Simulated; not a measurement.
# Relaxation around Te on the P site in AgP₂

Te on the P site in AgP₂, a crystal with space group P2₁/c: neutral, in a supercell of 48 atoms whose total spin moment was set to 1 μB. The atoms were relaxed with PBEsol.

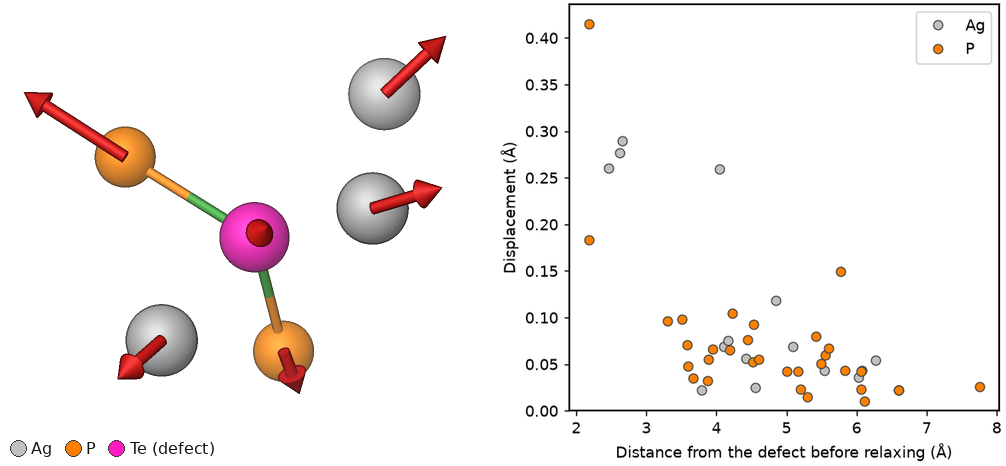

Left: the surroundings of the defect before relaxing, with arrows 4 times as long as the displacements. Right: how far each other atom moves.

The nearest neighbours of the Te atom are two P. Their distance from it grows from 2.18 to 2.58 Å on average. They don't all do so alike: afterwards they lie between 2.48 and 2.68 Å away. Two Ag from farther out come as near as that, 2.69–2.72 Å away. Te itself leaves the site's centre by 0.17 Å. The largest displacement of another atom is 0.42 Å; beyond 4.6 Å, half the shortest distance between a defect and its periodic image, no atom moves by more than 0.15 Å.

The run (relaxation of atoms, PBEsol, spin-polarised, Ag16TeP31, 48 atoms, k-mesh 1×1×1, cutoff 420 eV) took 2.8 min on 4 threads of Arm Neoverse V2, shared host.
